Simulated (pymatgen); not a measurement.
# HoIr₂Si₂ with part of its Ir replaced by Ru

HoIr₂Si₂ in the tetragonal space group P4/nmm, with a = 4.058 Å and c = 9.757 Å (computed by DFT). Kinematic patterns for neutrons of 2.52 Å, with 50 % of the Ir atoms replaced at random by Ru. Each pattern is scaled to its strongest line.

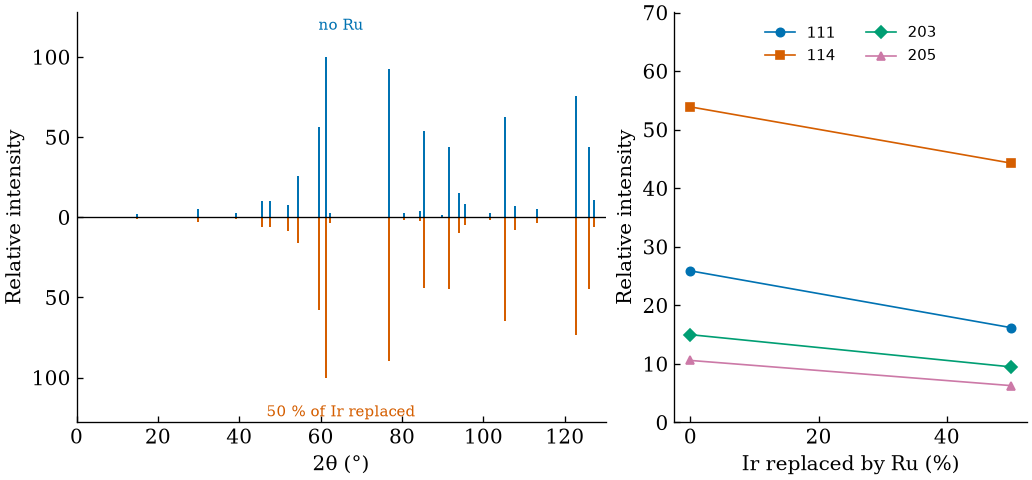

(111) at 54.48° changes most, from 26 % of the strongest line to 16 %. The cell was kept fixed, so the lines stay where they are; in a real solid solution the lattice constants would change too and shift them. The structure is taken as given: this run doesn't tell whether it is the form that the compound takes at room conditions.

Run times and hardware (pymatgen, neutron powder pattern, HoSi2Ir2): 2 runs, 1.5 to 1.6 s each, on 1 thread of Arm Neoverse V1, shared host.
